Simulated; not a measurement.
# GaSb (F-43m): stress along the axis against strain, fitted and tested on a withheld row

The database entry behind the starting cell differs from later determinations by our own check (about 0.4 % long), so it need not match the best structure at ambient conditions.

System: GaSb (F-43m), 1 Ga and 1 Sb in the cell. From the study “GaSb (F-43m) under uniaxial strain along [110]”.

Method: DFT LDA, scalar-relativistic, plane waves, PAW; PAW set soft_1. Settings shared by all rows: cutoff 420 eV, 12×12×12 k-mesh, Gaussian occupations. Spin-orbit coupling is left out, which can matter for the heavy elements here. The PAW files were made for PBE; the program adapts parts of them to the functional of the run, but their partial waves stay those of PBE, an approximation that was not tested in this session. Only the zone centre was solved, so an instability at another wavevector cannot show here. The k mesh is shifted off Γ, so the gap on the mesh misses a band edge that lies there. The shift also lowers the symmetry that the program can use, which splits degenerate modes slightly; labels are left out.

Stress is positive in compression; energies are extrapolated to zero smearing, and E0 is that at rest; the edges not held and the atoms are relaxed in each cell; all runs use 12×12×12 k points and Gaussian smearing of 0.015 eV.

Computed values, one withheld:

```
strain (%)  stress along the axis (GPa)
        -4                            ?
        -3                        2.837
        -2                        1.840
        -1                        0.893
         0                       -0.012
         1                       -0.862
         2                       -1.670
         3                       -2.432
         4                       -3.148
```

Q: What stress along the axis should the row at strain = -4 % hold? Fit a suitable law to the other rows.

**Law.** Hooke's law makes the stress proportional to the strain at first, and higher-order elasticity bends the line, so a cubic is fitted; stress is positive in compression. In symbols, σ = c0 + c1 x + c2 x² + c3 x³, x in %, with stress along the axis in GPa.

**Fit.** Least squares on 8 rows gives c0 = -0.0094286, c1 = -0.87715, c2 = 0.023571 and c3 = -1.1111e-4.

```
strain (%)  computed      fit  computed − fit
        -3     2.837   2.8372         -0.0002
        -2     1.840   1.8400          0.0000
        -1     0.893   0.8914          0.0016
         0    -0.012  -0.0094         -0.0026
         1    -0.862  -0.8631          0.0011
         2    -1.670  -1.6703          0.0003
         3    -2.432  -2.4317         -0.0003
         4    -3.148  -3.1480          0.0000
```

The slope at zero strain gives a Young’s modulus of −100 c1 = 87.7 GPa along [110].

**Prediction.** At strain = -4 % the law predicts 3.8834 GPa. The computed value is 3.884 GPa, within one unit of its last digit of the prediction. The row lies beyond the fitted rows, so this is an extrapolation. The miss is of the size of the rounding of the printed values.

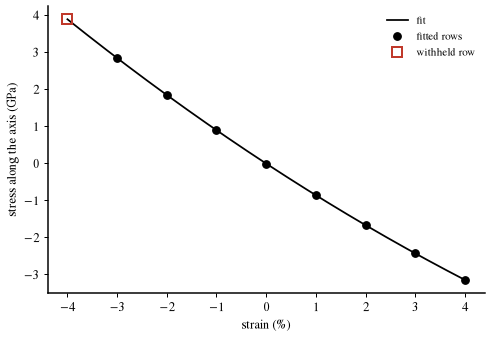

The rows, the fitted law and the withheld row.

Measured cost of this study's runs, whether or not they are used above (LDA, GaSb, 2 atoms, k-mesh 12×12×12, cutoff 420 eV), all on 4 threads of Intel Xeon Platinum 8375C at 2.90GHz (Ice Lake), shared host:

| run | runs | wall time |
| --- | --- | --- |
| cell relaxation | 10 | 10 to 42 s each |
| DFPT phonons | 9 | 28 s to 1.8 min each |

[Logs are printed without paths, hosts, clocks, repeated set-up lines and the standing remarks that a program may print on its own settings, such as how far it seeks lower states.]

[Hosts, paths, dates, database ids (printed as entryN), source tags and the programs' standing remarks are cut or masked in the printed files.]
